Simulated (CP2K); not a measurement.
# AM1 run of C2H4O (acetaldehyde)

Aim: the vertical electron affinity of C2H4O (acetaldehyde) at AM1, from 2 runs. 

The results are computed with CP2K 2026.2.

3 further runs of the same task are left out: 3 that didn't finish.

**What was measured.**

NIST CCCBDB quotes, for the gas: dipole moment 2.69 D.

How close the calculation comes is told below.

**1. Starting point**

The species is C2H4O (7 atoms), meant as a singlet with charge 0. As SMILES, `CC=O`. The coordinates come from a PBE0-D4/def2-TZVP relaxation.

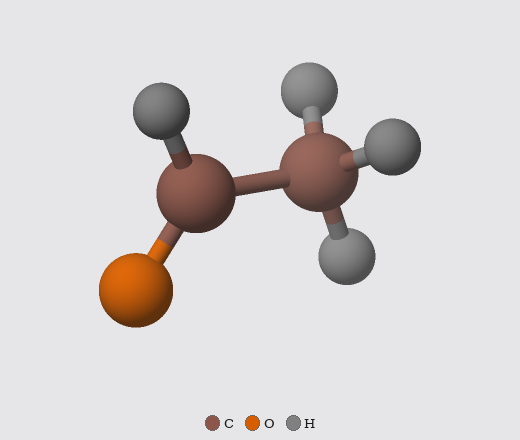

Viewed from a chosen angle; carbon brown, oxygen orange, hydrogen grey.

**2. The energy at AM1**

calc.inp

```
&GLOBAL
    PROJECT calc
    RUN_TYPE ENERGY
    PRINT_LEVEL MEDIUM
&END GLOBAL

&FORCE_EVAL
    METHOD Quickstep
    &DFT
        &QS
            METHOD AM1
            EPS_DEFAULT 1.0E-10
            &SE
                &COULOMB
                    CUTOFF [angstrom] 50
                    RC_RANGE [angstrom] 0
                &END COULOMB
                &EXCHANGE
                    CUTOFF [angstrom] 50
                    RC_RANGE [angstrom] 0
                &END EXCHANGE
            &END SE
        &END QS
        &POISSON
            PERIODIC NONE
            POISSON_SOLVER ANALYTIC
        &END POISSON
        ! SCF settings
        &SCF
            SCF_GUESS ATOMIC
            EPS_SCF 1.0E-07
            MAX_SCF 80
            ADDED_MOS 8
            &DIAGONALIZATION
                ALGORITHM STANDARD
            &END DIAGONALIZATION
            &MIXING
                METHOD DIRECT_P_MIXING
                ALPHA 0.4
            &END MIXING
        &END SCF
        &PRINT
            &MOMENTS
                PERIODIC F
                REFERENCE COM
                MAX_MOMENT 1
            &END MOMENTS
            &MO ON
                ENERGIES T
                OCCUPATION_NUMBERS T
                NDIGITS 6
                &EACH
                    QS_SCF 0
                &END EACH
                ADD_LAST NUMERIC
            &END MO
            &HIRSHFELD OFF
            &END HIRSHFELD
        &END PRINT
    &END DFT
    &SUBSYS
        ! vacuum box
        &CELL
            ABC 19 18.2 18.8
            PERIODIC NONE
        &END CELL
        &COORD
            UNIT bohr
            C     -0.9446174     0.6027848    -0.4841100
            C      1.2622615    -0.7996754     0.5818089
            O      2.9465366    -1.6874309    -0.6495556
            H     -2.6965258    -0.3422483     0.0786693
            H     -0.8240340     0.7146188    -2.5354833
            H     -1.0116838     2.5020163     0.3327997
            H      1.2680629    -0.9900653     2.6759089
        &END COORD
        &TOPOLOGY
            &CENTER_COORDINATES
            &END CENTER_COORDINATES
        &END TOPOLOGY
    &END SUBSYS
&END FORCE_EVAL
```

On the command line:

```sh
$ OMP_NUM_THREADS=1 cp2k.psmp -i calc.inp > calc.out 2>&1
```

Log:

```text
CP2K| version string:                                       CP2K version 2026.2
 CP2K| Input file name                                                  calc.inp

 GLOBAL| Basis set file name                                           BASIS_SET
 GLOBAL| Potential file name                                           POTENTIAL
 GLOBAL| Coordinate file name                                      __STD_INPUT__
 GLOBAL| Method name                                                        CP2K
 GLOBAL| Project name                                                       calc
 GLOBAL| Run type                                                         ENERGY
 GLOBAL| FFT library                                                       FFTW3
 GLOBAL| Diagonalization library                                       ScaLAPACK
 GLOBAL| Global print level                                               MEDIUM
 GLOBAL| Total number of message passing processes                             1
 GLOBAL| Number of threads for this process                                    1
 GLOBAL| CPU model name                                                  UNKNOWN

 CELL| Volume [angstrom^3]:                                          6501.040000
 CELL| Vector a [angstrom]:      19.000     0.000     0.000   |a| =    19.000000
 CELL| Vector b [angstrom]:       0.000    18.200     0.000   |b| =    18.200000
 CELL| Vector c [angstrom]:       0.000     0.000    18.800   |c| =    18.800000
 CELL| Angle (b,c), alpha [degree]:                                    90.000000
 CELL| Angle (a,c), beta  [degree]:                                    90.000000
 CELL| Angle (a,b), gamma [degree]:                                    90.000000
 CELL| Numerically orthorhombic:                                             YES
 CELL| Periodicity                                                          NONE

 GENERATE|  Preliminary Number of Bonds generated:                             0
 GENERATE|  Achieved consistency in connectivity generation.

                                   2008 - 2015

 SEMIEMPIRICAL|                             Coulomb Integral cutoff/taper values
 SEMIEMPIRICAL| Cutoff [a.u.]                                             94.486
 SEMIEMPIRICAL| Taper  [a.u.]                                             94.486
 SEMIEMPIRICAL| Range  [a.u.]                                              0.000

 SEMIEMPIRICAL|                            Exchange Integral cutoff/taper values
 SEMIEMPIRICAL| Cutoff [a.u.]                                             94.486
 SEMIEMPIRICAL| Taper  [a.u.]                                             94.486
 SEMIEMPIRICAL| Range  [a.u.]                                              0.000

 *** WARNING in qs_environment.F:2210 :: More added MOs requested than     ***
 *** available. The full set of unoccupied MOs will be used. Use           ***
 *** 'ADDED_MOS -1' to always use all available MOs and to get rid of this ***
 *** warning.                                                              ***

 ATOMIC KIND INFORMATION

  1. Atomic kind: C                                     Number of atoms:       2

     Orbital Basis Set                                             Carbon_STO-6G

       Number of orbital shell sets:                                           2
       Number of orbital shells:                                               2
       Number of primitive Cartesian functions:                               12
       Number of Cartesian basis functions:                                    4
       Number of spherical basis functions:                                    4
       Norm type:                                                              2

     AE Potential information for                                         Carbon
       Gaussian exponent of the core charge distribution:               3.373250
       Electronic configuration (s p d ...):                       2   2   0   0

  2. Atomic kind: O                                     Number of atoms:       1

     Orbital Basis Set                                             Oxygen_STO-6G

       Number of orbital shell sets:                                           2
       Number of orbital shells:                                               2
       Number of primitive Cartesian functions:                               12
       Number of Cartesian basis functions:                                    4
       Number of spherical basis functions:                                    4
       Norm type:                                                              2

     AE Potential information for                                         Oxygen
       Gaussian exponent of the core charge distribution:               3.753049
       Electronic configuration (s p d ...):                       2   4   0   0

  3. Atomic kind: H                                     Number of atoms:       4

     Orbital Basis Set                                           Hydrogen_STO-6G

       Number of orbital shell sets:                                           1
       Number of orbital shells:                                               1
       Number of primitive Cartesian functions:                                6
       Number of Cartesian basis functions:                                    1
       Number of spherical basis functions:                                    1
       Norm type:                                                              2

     AE Potential information for                                       Hydrogen
       Gaussian exponent of the core charge distribution:              12.500000
       Electronic configuration (s p d ...):                       1   0   0   0

 MOLECULE KIND INFORMATION

 All atoms are their own molecule, skipping detailed information

 TOTAL NUMBERS AND MAXIMUM NUMBERS

  Total number of            - Atomic kinds:                                   3
                             - Atoms:                                          7
                             - Shell sets:                                    10
                             - Shells:                                        10
                             - Primitive Cartesian functions:                 60
                             - Cartesian basis functions:                     16
                             - Spherical basis functions:                     16

  Maximum angular momentum of the orbital basis functions:                     1

 MODULE QUICKSTEP: ATOMIC COORDINATES IN ANGSTROM

   Atom Kind Element         X             Y             Z       Z(eff)     Mass
      1    1 C     6      8.933980      9.203450      9.106665   4.0000  12.0107
      2    1 C     6     10.101810      8.461300      9.670725   4.0000  12.0107
      3    2 O     8     10.993090      7.991520      9.019115   6.0000  15.9994
      4    3 H     1      8.006910      8.703360      9.404475   1.0000   1.0079
      5    3 H     1      8.997790      9.262630      8.021125   1.0000   1.0079
      6    3 H     1      8.898490     10.208480      9.538955   1.0000   1.0079
      7    3 H     1     10.104880      8.360550     10.778875   1.0000   1.0079

 SCF PARAMETERS         Density guess:                                    ATOMIC
                        --------------------------------------------------------
                        max_scf:                                              80
                        max_scf_history:                                       0
                        max_diis:                                              4
                        --------------------------------------------------------
                        eps_scf:                                        1.00E-07
                        eps_scf_history:                                0.00E+00
                        eps_diis:                                       1.00E-01
                        eps_eigval:                                     1.00E-05
                        --------------------------------------------------------
                        level_shift [a.u.]:                             0.000000
                        added MOs                                         7    0
                        --------------------------------------------------------
                        Mixing method:                           DIRECT_P_MIXING
                        --------------------------------------------------------
                        No outer SCF

 PW_GRID| Information for grid number                                          1
 PW_GRID| Cutoff [a.u.]                                                      1.0
 PW_GRID| spherical cutoff:                                                   NO
 PW_GRID|   Bounds   1             -9       8                Points:          18
 PW_GRID|   Bounds   2             -7       7                Points:          15
 PW_GRID|   Bounds   3             -7       7                Points:          15
 PW_GRID| Volume element (a.u.^3)   10.83         Volume (a.u.^3)     43871.1931
 PW_GRID| Grid span                                                    FULLSPACE

 POISSON| Solver                                                        ANALYTIC
 POISSON| Periodicity                                                       NONE

 Extrapolation method: initial_guess

 Number of electrons:                                                         18
 Number of occupied orbitals:                                                  9
 Number of molecular orbitals:                                                16

 Number of orbital functions:                                                 16
 Number of independent orbital functions:                                     16

 SCF WAVEFUNCTION OPTIMIZATION

  Step     Update method      Time    Convergence         Total energy    Change
  ------------------------------------------------------------------------------
     1 P_Mix/Diag. 0.40E+00    0.0     0.85145170       -18.1641149340 -1.82E+01
     2 P_Mix/Diag. 0.40E+00    0.0     0.51052292       -19.8307746088 -1.67E+00
     3 P_Mix/Diag. 0.40E+00    0.0     0.30600449       -21.0455871862 -1.21E+00
     4 P_Mix/Diag. 0.40E+00    0.0     0.18349193       -21.8576739065 -8.12E-01
     5 P_Mix/Diag. 0.40E+00    0.0     0.11353511       -22.3767766240 -5.19E-01
     6 P_Mix/Diag. 0.40E+00    0.0     0.07435727       -22.7004480228 -3.24E-01
     7 DIIS/Diag.  0.54E-02    0.0     0.07787189       -22.8993810421 -1.99E-01
     8 DIIS/Diag.  0.68E-03    0.0     0.00519099       -23.2059358104 -3.07E-01
     9 DIIS/Diag.  0.25E-02    0.0     0.00476079       -23.2058762766  5.95E-05
    10 DIIS/Diag.  0.17E-02    0.0     0.00327872       -23.2059245157 -4.82E-05
    11 DIIS/Diag.  0.27E-03    0.0     0.00067283       -23.2059431858 -1.87E-05
    12 DIIS/Diag.  0.42E-04    0.0     0.00006885       -23.2059436055 -4.20E-07
    13 DIIS/Diag.  0.16E-04    0.0     0.00005305       -23.2059436209 -1.54E-08
    14 DIIS/Diag.  0.21E-05    0.0     0.00000618       -23.2059436250 -4.06E-09
    15 DIIS/Diag.  0.89E-06    0.0     0.00000242       -23.2059436250 -5.60E-11
    16 DIIS/Diag.  0.28E-06    0.0     0.00000041       -23.2059436250 -7.24E-12
    17 DIIS/Diag.  0.19E-06    0.0     0.00000082       -23.2059436250 -3.98E-13
    18 DIIS/Diag.  0.48E-07    0.0     0.00000014       -23.2059436250 -5.08E-13
    19 DIIS/Diag.  0.48E-07    0.0     0.00000020       -23.2059436250  3.55E-14
    20 DIIS/Diag.  0.76E-07    0.0     0.00000015       -23.2059436250  2.49E-14
    21 DIIS/Diag.  0.49E-07    0.0     0.00000011       -23.2059436250 -3.55E-14
    22 DIIS/Diag.  0.29E-07    0.0     8.9483E-09       -23.2059436250 -2.84E-14

  *** SCF run converged in    22 steps ***

  Core-core repulsion energy [eV]:                            903.55506067994656
  Core Hamiltonian energy [eV]:                             -1005.48861460084936
  Two-electron integral energy [eV]:                        -1059.06457162666061
  Electronic energy [eV]:                                   -1535.02090041417955

  Total energy [eV]:                                         -631.46583973423310

  Atomic reference energy [eV]:                               629.75794637273179
  Heat of formation [kcal/mol]:                               -39.38495967514702

 MO| EIGENVALUES AND OCCUPATION NUMBERS
 MO|
 MO|  Index      Eigenvalue [a.u.]        Eigenvalue [eV]             Occupation
 MO|      1              -1.466882             -39.915881               2.000000
 MO|      2              -1.157743             -31.503790               2.000000
 MO|      3              -0.822705             -22.386930               2.000000
 MO|      4              -0.637720             -17.353252               2.000000
 MO|      5              -0.582373             -15.847168               2.000000
 MO|      6              -0.576801             -15.695548               2.000000
 MO|      7              -0.497644             -13.541595               2.000000
 MO|      8              -0.486256             -13.231696               2.000000
 MO|      9              -0.391873             -10.663418               2.000000
 MO|     10               0.036969               1.005975               0.000000
 MO|     11               0.118708               3.230205               0.000000
 MO|     12               0.142955               3.890008               0.000000
 MO|     13               0.149596               4.070702               0.000000
 MO|     14               0.156932               4.270328               0.000000
 MO|     15               0.175810               4.784025               0.000000
 MO|     16               0.234900               6.391955               0.000000
 MO| Sum:                                                              18.000000
 MO| E(Fermi):           -0.391873 a.u.        -10.663418 eV
 MO| Band gap:            0.428842 a.u.         11.669394 eV

 POPULATION ANALYSIS

  # Atom   Element   Kind        Atomic population                    Net charge
       1      C         1                 4.289929                     -0.289929
       2      C         1                 3.809810                      0.190190
       3      O         2                 6.274608                     -0.274608
       4      H         3                 0.900402                      0.099598
       5      H         3                 0.894585                      0.105415
       6      H         3                 0.900404                      0.099596
       7      H         3                 0.930263                      0.069737
 # Total charge                          18.000000                      0.000000

 SE_DIPOLE| Dipole type                                             non-periodic
 SE_DIPOLE| Moment [a.u.]           0.77780643      -0.42035920      -0.45227325
 SE_DIPOLE| Moment [Debye]          1.97698655      -1.06844642      -1.14956384
 SE_DIPOLE| Derivative [a.u.]       0.00000000       0.00000000       0.00000000

 ENERGY| Total FORCE_EVAL ( QS ) energy [hartree]            -23.205943625027658

 MEMORY| Estimated peak process memory [MiB]                                 138

 -------------------------------------------------------------------------------
 ----                             MULTIGRID INFO                            ----
 -------------------------------------------------------------------------------
 total grid count     :           930              cutoff [a.u.]            1.00

 -------------------------------------------------------------------------------
 -                                                                             -
 -                                T I M I N G                                  -
 -                                                                             -
 -------------------------------------------------------------------------------
 SUBROUTINE                       CALLS  ASD         SELF TIME        TOTAL TIME
                                MAXIMUM       AVERAGE  MAXIMUM  AVERAGE  MAXIMUM
 CP2K                                 1  1.0    0.002    0.002    0.026    0.026
 qs_energies                          1  2.0    0.000    0.000    0.020    0.020
 scf_env_do_scf                       1  3.0    0.000    0.000    0.019    0.019
 scf_env_do_scf_inner_loop           22  4.0    0.000    0.000    0.019    0.019
 qs_scf_new_mos                      22  5.0    0.000    0.000    0.014    0.014
 calculate_dm_sparse                 22  6.0    0.000    0.000    0.009    0.009
 cp_dbcsr_plus_fm_fm_t               22  7.0    0.000    0.000    0.009    0.009
 dbcsr_multiply_generic              22  8.0    0.000    0.000    0.007    0.007
 qs_ks_update_qs_env                 22  5.0    0.000    0.000    0.004    0.004
 rebuild_ks_matrix                   22  6.0    0.000    0.000    0.004    0.004
 build_se_fock_matrix                22  7.0    0.000    0.000    0.004    0.004
 make_m2s                            44  9.0    0.000    0.000    0.004    0.004
 build_fock_matrix_coulomb           22  8.0    0.001    0.001    0.003    0.003
 qs_init_subsys                       1  2.0    0.000    0.000    0.002    0.002
 dbcsr_finalize                     387 10.2    0.001    0.001    0.002    0.002
 -------------------------------------------------------------------------------

 -------------------------------------------------------------------------------
```

It took 0.2 s on 1 thread of Arm Neoverse V2, shared host.

(Continued in part 2 of 2.)
